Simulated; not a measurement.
**GeMeF3 (CH3F3Ge): Born-Oppenheimer dynamics**

Aim: follow GeMeF3 (CH3F3Ge) for 15 steps with a Nosé-Hoover thermostat (500 K) and see how far bonds stretch and how energy moves between motion and potential.

Program: an electronic-structure code, Gaussian basis. Level of theory: PBE/6-31G* with D3(BJ) with three-body dispersion. These are calculated values, not measurements.

## Step 1: The relaxed structure

The geometry comes from an earlier relaxation with PBE0-D4/def2-SVP; it is a stationary point, not always the lowest conformer.

8 atoms, charge 0, spin multiplicity 1.

Atoms are counted from 1 here; the program's logs count them from 0.

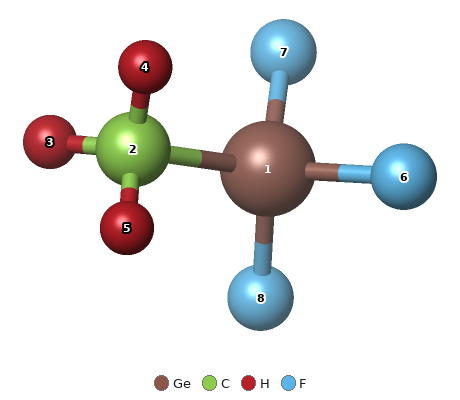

The geometry (germanium brown, carbon green, hydrogen red, fluorine blue); atoms are numbered from 1 in the order of the file.

## Step 2: The run

The input, in.yaml:

```yaml
crystal:
  periodic: [false, false, false]
  atoms:
    - {symbol: Ge, position_ang: [-0.001657, 0.002593, -0.836382]}
    - {symbol: C, position_ang: [0.002165, -0.003335, 1.072867]}
    - {symbol: H, position_ang: [-1.032132, 0.047221, 1.438856]}
    - {symbol: H, position_ang: [0.565146, 0.866047, 1.438242]}
    - {symbol: H, position_ang: [0.475631, -0.926652, 1.432849]}
    - {symbol: F, position_ang: [1.575122, -0.022422, -1.518832]}
    - {symbol: F, position_ang: [-0.768647, 1.385039, -1.509573]}
    - {symbol: F, position_ang: [-0.815638, -1.348489, -1.518017]}
basis:
  gaussian: {orbitals: "6-31G*"}
hamiltonian: {xc: {name: PBE}, dispersion: d3bjatm}
md: {timestep: 0.5 fs, n_steps: 15, ensemble: nvt_nose_hoover, temperature: 500, initial_velocities: maxwell_boltzmann, seed: 608}
scf: {omitted_lower_state_checks: [starts]}
```

Started as:

```bash
$ dft run in.yaml --threads 4 --pin off --events-out ev --progress --plain --max-ram 3916MiB
```

What it wrote:

```text
Functional definition: PBE
  name "PBE"
  cite "Perdew, Burke & Ernzerhof, Phys. Rev. Lett. 77, 3865 (1996) doi:10.1103/PhysRevLett.77.3865"
  parent pbe
  parameter kappa = 0.804
  parameter beta = 0.06672455060314922
  exchange = pbe_x(kappa = kappa, mu = beta*pi^2/3)
  correlation = pbe_c(beta = beta)
these checks for a lower state are left out or cut short: starts
1042 factors; their error is unknown
mean field evaluation 1: about -65724.0294 eV, gradient 7.0e1 eV
mean field evaluation 2: about -65708.2326 eV, gradient 1.2e2 eV
mean field evaluation 4: about -65732.5230 eV, gradient 5.3e0 eV
mean field evaluation 8: about -65732.5870 eV, gradient 2.6e-2 eV
mean field evaluation 16: about -65732.5405 eV, gradient 5.3e-5 eV
mean field -65732.54054907 eV, -2415.6263100619 hartree, gradient 5.3e-5 eV, S^2 0.000000; 0 other end points of the search recorded, 0 dependent functions left out
the calculation of the forces begins
reference -65732.54058998 eV, -2415.6263115656 hartree; 34, 34 occupied and 67, 67 virtual orbitals, 1042 factors
md step     0: t =     0.00 fs  T =   500.0 K  F+E_penalty+E_count = -65732.66449131 eV  E_kin = 0.387780 eV  conserved = -65732.27671131 eV  (24 SCF iters)
these checks for a lower state are left out or cut short: starts, cluster_reference, orbital_swaps, neighbouring_geometries, increment
1042 factors; their error is unknown
mean field -65732.52605256 eV, -2415.6257773251 hartree, gradient 1.3e-5 eV, S^2 0.000000; 0 other end points of the search recorded, 0 dependent functions left out
the calculation of the forces begins
reference -65732.52609346 eV, -2415.6257788281 hartree; 34, 34 occupied and 67, 67 virtual orbitals, 1042 factors
md step     1: t =     0.50 fs  T =   481.4 K  F+E_penalty+E_count = -65732.64999174 eV  E_kin = 0.373384 eV  conserved = -65732.27660736 eV  (29 SCF iters)
these checks for a lower state are left out or cut short: starts, cluster_reference, orbital_swaps, neighbouring_geometries, increment
1042 factors; their error is unknown
mean field -65732.48904720 eV, -2415.6244174034 hartree, gradient 1.6e-5 eV, S^2 0.000000; 0 other end points of the search recorded, 0 dependent functions left out
the calculation of the forces begins
reference -65732.48908808 eV, -2415.6244189057 hartree; 34, 34 occupied and 67, 67 virtual orbitals, 1042 factors
md step     2: t =     1.00 fs  T =   434.7 K  F+E_penalty+E_count = -65732.61297915 eV  E_kin = 0.337108 eV  conserved = -65732.27587205 eV  (29 SCF iters)
these checks for a lower state are left out or cut short: starts, cluster_reference, orbital_swaps, neighbouring_geometries, increment
1042 factors; their error is unknown
mean field evaluation 32: about -65732.4851 eV, gradient 2.0e-3 eV
mean field -65732.44172757 eV, -2415.6226784388 hartree, gradient 1.4e-5 eV, S^2 0.000000; 0 other end points of the search recorded, 0 dependent functions left out
the calculation of the forces begins
reference -65732.44176843 eV, -2415.6226799404 hartree; 34, 34 occupied and 67, 67 virtual orbitals, 1042 factors
md step     3: t =     1.50 fs  T =   375.1 K  F+E_penalty+E_count = -65732.56564350 eV  E_kin = 0.290943 eV  conserved = -65732.27470385 eV  (30 SCF iters)
these checks for a lower state are left out or cut short: starts, cluster_reference, orbital_swaps, neighbouring_geometries, increment
1042 factors; their error is unknown
mean field -65732.40245437 eV, -2415.6212351755 hartree, gradient 1.5e-5 eV, S^2 0.000000; 0 other end points of the search recorded, 0 dependent functions left out
the calculation of the forces begins
reference -65732.40249522 eV, -2415.6212366765 hartree; 34, 34 occupied and 67, 67 virtual orbitals, 1042 factors
md step     4: t =     2.00 fs  T =   325.8 K  F+E_penalty+E_count = -65732.52634146 eV  E_kin = 0.252684 eV  conserved = -65732.27366739 eV  (30 SCF iters)
these checks for a lower state are left out or cut short: starts, cluster_reference, orbital_swaps, neighbouring_geometries, increment
1042 factors; their error is unknown
mean field -65732.38714434 eV, -2415.6206725422 hartree, gradient 1.5e-5 eV, S^2 0.000000; 0 other end points of the search recorded, 0 dependent functions left out
the calculation of the forces begins
reference -65732.38718517 eV, -2415.6206740426 hartree; 34, 34 occupied and 67, 67 virtual orbitals, 1042 factors
md step     5: t =     2.50 fs  T =   306.4 K  F+E_penalty+E_count = -65732.51098719 eV  E_kin = 0.237628 eV  conserved = -65732.27337783 eV  (30 SCF iters)
these checks for a lower state are left out or cut short: starts, cluster_reference, orbital_swaps, neighbouring_geometries, increment
1042 factors; their error is unknown
mean field -65732.40024548 eV, -2415.6211540003 hartree, gradient 1.5e-5 eV, S^2 0.000000; 0 other end points of the search recorded, 0 dependent functions left out
the calculation of the forces begins
reference -65732.40028629 eV, -2415.6211555001 hartree; 34, 34 occupied and 67, 67 virtual orbitals, 1042 factors
md step     6: t =     3.00 fs  T =   322.4 K  F+E_penalty+E_count = -65732.52402853 eV  E_kin = 0.250069 eV  conserved = -65732.27399220 eV  (31 SCF iters)
these checks for a lower state are left out or cut short: starts, cluster_reference, orbital_swaps, neighbouring_geometries, increment
1042 factors; their error is unknown
mean field evaluation 64: about -65732.4324 eV, gradient 1.4e-5 eV
mean field -65732.43243323 eV, -2415.6223368784 hartree, gradient 1.4e-5 eV, S^2 0.000000; 0 other end points of the search recorded, 0 dependent functions left out
the calculation of the forces begins
reference -65732.43247403 eV, -2415.6223383778 hartree; 34, 34 occupied and 67, 67 virtual orbitals, 1042 factors
md step     7: t =     3.50 fs  T =   362.5 K  F+E_penalty+E_count = -65732.55614357 eV  E_kin = 0.281123 eV  conserved = -65732.27507366 eV  (31 SCF iters)
these checks for a lower state are left out or cut short: starts, cluster_reference, orbital_swaps, neighbouring_geometries, increment
1042 factors; their error is unknown
mean field -65732.46690555 eV, -2415.6236037127 hartree, gradient 1.3e-5 eV, S^2 0.000000; 0 other end points of the search recorded, 0 dependent functions left out
the calculation of the forces begins
reference -65732.46694634 eV, -2415.6236052116 hartree; 34, 34 occupied and 67, 67 virtual orbitals, 1042 factors
md step     8: t =     4.00 fs  T =   405.7 K  F+E_penalty+E_count = -65732.59053541 eV  E_kin = 0.314616 eV  conserved = -65732.27599902 eV  (30 SCF iters)
these checks for a lower state are left out or cut short: starts, cluster_reference, orbital_swaps, neighbouring_geometries, increment
1042 factors; their error is unknown
mean field -65732.48865629 eV, -2415.6244030375 hartree, gradient 1.3e-5 eV, S^2 0.000000; 0 other end points of the search recorded, 0 dependent functions left out
the calculation of the forces begins
reference -65732.48869706 eV, -2415.6244045359 hartree; 34, 34 occupied and 67, 67 virtual orbitals, 1042 factors
md step     9: t =     4.50 fs  T =   433.1 K  F+E_penalty+E_count = -65732.61220467 eV  E_kin = 0.335904 eV  conserved = -65732.27641204 eV  (29 SCF iters)
these checks for a lower state are left out or cut short: starts, cluster_reference, orbital_swaps, neighbouring_geometries, increment
1042 factors; their error is unknown
mean field -65732.49017883 eV, -2415.6244589897 hartree, gradient 1.3e-5 eV, S^2 0.000000; 0 other end points of the search recorded, 0 dependent functions left out
the calculation of the forces begins
reference -65732.49021959 eV, -2415.6244604876 hartree; 34, 34 occupied and 67, 67 virtual orbitals, 1042 factors
md step    10: t =     5.00 fs  T =   435.1 K  F+E_penalty+E_count = -65732.61365182 eV  E_kin = 0.337485 eV  conserved = -65732.27631396 eV  (30 SCF iters)
these checks for a lower state are left out or cut short: starts, cluster_reference, orbital_swaps, neighbouring_geometries, increment
1042 factors; their error is unknown
mean field -65732.47193623 eV, -2415.6237885867 hartree, gradient 1.4e-5 eV, S^2 0.000000; 0 other end points of the search recorded, 0 dependent functions left out
the calculation of the forces begins
reference -65732.47197697 eV, -2415.6237900840 hartree; 34, 34 occupied and 67, 67 virtual orbitals, 1042 factors
md step    11: t =     5.50 fs  T =   412.1 K  F+E_penalty+E_count = -65732.59534590 eV  E_kin = 0.319642 eV  conserved = -65732.27588730 eV  (30 SCF iters)
these checks for a lower state are left out or cut short: starts, cluster_reference, orbital_swaps, neighbouring_geometries, increment
1042 factors; their error is unknown
mean field evaluation 96: about -65732.4398 eV, gradient 1.6e-1 eV
mean field -65732.43987472 eV, -2415.6226103479 hartree, gradient 1.5e-5 eV, S^2 0.000000; 0 other end points of the search recorded, 0 dependent functions left out
the calculation of the forces begins
reference -65732.43991544 eV, -2415.6226118445 hartree; 34, 34 occupied and 67, 67 virtual orbitals, 1042 factors
md step    12: t =     6.00 fs  T =   371.5 K  F+E_penalty+E_count = -65732.56323665 eV  E_kin = 0.288137 eV  conserved = -65732.27532016 eV  (30 SCF iters)
these checks for a lower state are left out or cut short: starts, cluster_reference, orbital_swaps, neighbouring_geometries, increment
1042 factors; their error is unknown
mean field -65732.40254672 eV, -2415.6212385691 hartree, gradient 1.7e-5 eV, S^2 0.000000; 0 other end points of the search recorded, 0 dependent functions left out
the calculation of the forces begins
reference -65732.40258742 eV, -2415.6212400650 hartree; 34, 34 occupied and 67, 67 virtual orbitals, 1042 factors
md step    13: t =     6.50 fs  T =   324.1 K  F+E_penalty+E_count = -65732.52587643 eV  E_kin = 0.251388 eV  conserved = -65732.27474480 eV  (30 SCF iters)
these checks for a lower state are left out or cut short: starts, cluster_reference, orbital_swaps, neighbouring_geometries, increment
1042 factors; their error is unknown
mean field -65732.36891723 eV, -2415.6200027083 hartree, gradient 1.8e-5 eV, S^2 0.000000; 0 other end points of the search recorded, 0 dependent functions left out
the calculation of the forces begins
reference -65732.36895792 eV, -2415.6200042037 hartree; 34, 34 occupied and 67, 67 virtual orbitals, 1042 factors
md step    14: t =     7.00 fs  T =   281.4 K  F+E_penalty+E_count = -65732.49222661 eV  E_kin = 0.218267 eV  conserved = -65732.27425213 eV  (30 SCF iters)
these checks for a lower state are left out or cut short: starts, cluster_reference, orbital_swaps, neighbouring_geometries, increment
1042 factors; their error is unknown
mean field -65732.34676594 eV, -2415.6191886633 hartree, gradient 1.8e-5 eV, S^2 0.000000; 0 other end points of the search recorded, 0 dependent functions left out
the calculation of the forces begins
reference -65732.34680662 eV, -2415.6191901583 hartree; 34, 34 occupied and 67, 67 virtual orbitals, 1042 factors
these checks for a lower state are left out or cut short: starts
1042 factors; their error is unknown
mean field -65732.34676594 eV, -2415.6191886633 hartree, gradient 1.8e-5 eV, S^2 0.000000; 0 other end points of the search recorded, 0 dependent functions left out
the calculation of the forces begins
reference -65732.34680662 eV, -2415.6191901583 hartree; 34, 34 occupied and 67, 67 virtual orbitals, 1042 factors
md step    15: t =     7.50 fs  T =   253.3 K  F+E_penalty+E_count = -65732.47006116 eV  E_kin = 0.196469 eV  conserved = -65732.27392058 eV  (12 SCF iters)
Total energy: -65732.47010184 eV, -2415.6237211742 hartree
Atom 0 at     0.012627     0.010608    -0.851504 Å, force    -1.713533     0.208189     0.886581 eV/Å
Atom 1 at    -0.040825    -0.005413     1.071256 Å, force     1.056465     2.318754     1.150440 eV/Å
Atom 2 at    -1.070596     0.085939     1.434349 Å, force    -0.178836     0.084167    -0.105547 eV/Å
Atom 3 at     0.606332     0.856574     1.580816 Å, force    -1.247808    -1.501241    -1.251378 eV/Å
Atom 4 at     0.361551    -0.929294     1.429691 Å, force     0.414262    -1.040969     0.273990 eV/Å
Atom 5 at     1.550491    -0.054634    -1.524929 Å, force     1.711639     0.048390    -0.753185 eV/Å
Atom 6 at    -0.789136     1.426373    -1.475190 Å, force     0.080582    -0.127393    -0.114627 eV/Å
Atom 7 at    -0.792038    -1.388352    -1.494632 Å, force    -0.122771     0.010104    -0.086273 eV/Å
Dipole moment:     0.044600     0.003648     0.668740 e Å
Checks for a lower state left out: starts
```

It took 16 s on 4 threads of Arm Neoverse V1, shared host.

## Step 3: Frames and traces

Step by step, with energies from the first frame:

```
time (fs)  T (K)  potential (meV)  conserved (meV)  C2–H4 (Å)
      0.0    500              0.0             0.00      1.098
      0.5    481             14.5             0.10      1.074
      1.0    435             51.5             0.84      1.052
      1.5    375             98.8             2.01      1.035
      2.0    326            138.1             3.04      1.025
      2.5    306            153.5             3.33      1.023
      3.0    322            140.5             2.72      1.029
      3.5    362            108.3             1.64      1.043
      4.0    406             74.0             0.71      1.063
      4.5    433             52.3             0.30      1.086
      5.0    435             50.8             0.40      1.111
      5.5    412             69.1             0.82      1.135
      6.0    372            101.3             1.39      1.156
      6.5    324            138.6             1.97      1.174
      7.0    281            172.3             2.46      1.186
      7.5    253            194.4             2.79      1.192
```

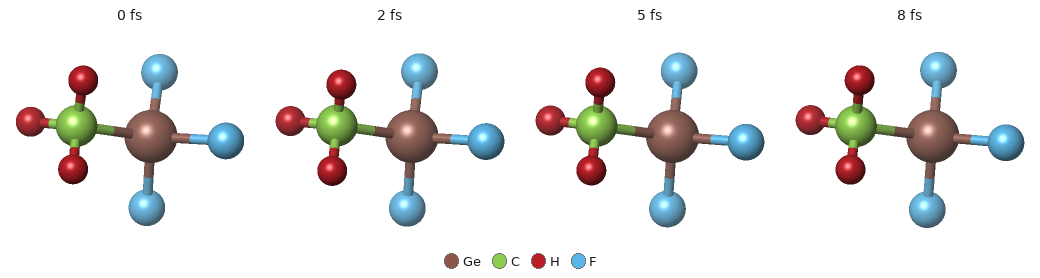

Four frames; sticks are those of the first frame.

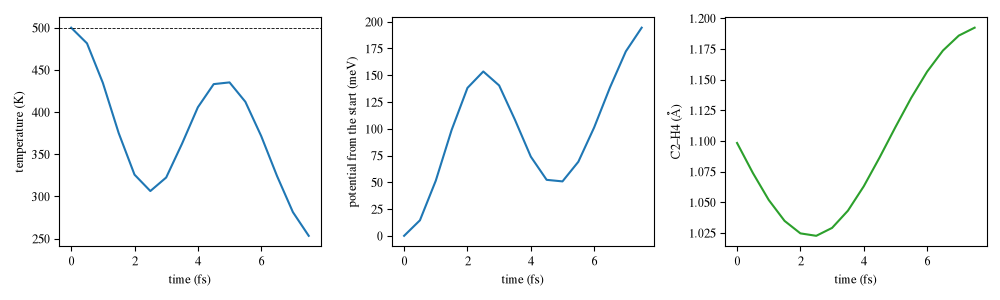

Temperature (the set value dashed), potential energy and the bond that swings most.

Positions (Å) and forces (eV/Å) at 7.5 fs:

```xyz
8

Ge    0.013    0.011   -0.852   -1.714    0.208    0.887
C    -0.041   -0.005    1.071    1.056    2.319    1.150
H    -1.071    0.086    1.434   -0.179    0.084   -0.106
H     0.606    0.857    1.581   -1.248   -1.501   -1.251
H     0.362   -0.929    1.430    0.414   -1.041    0.274
F     1.550   -0.055   -1.525    1.712    0.048   -0.753
F    -0.789    1.426   -1.475    0.081   -0.127   -0.115
F    -0.792   -1.388   -1.495   -0.123    0.010   -0.086
```

## Step 4: Outcome

| quantity | value |
| --- | --- |
| length | 15 steps of 0.5 fs |
| temperature, first and last frame | 500, 253 K |
| temperature, second half | mean 365 K, from 253 to 435 K |
| swing of the potential | 194 meV |
| largest change of the conserved energy | 3.33 meV |
| range of C2–H4 | 1.023 to 1.192 Å |

In words: From 500 K at the start the temperature swings between 253 and 500 K: with 8 atoms it has no steady value yet; starting near a minimum, about half of the kinetic energy flows into the potential. The conserved energy moves by 3.33 meV, 1.7 % of the potential's swing, so the step is short enough for this stretch. C2–H4 swings most, by 0.17 Å; no bond breaks. A run of 8 fs gives no averages.
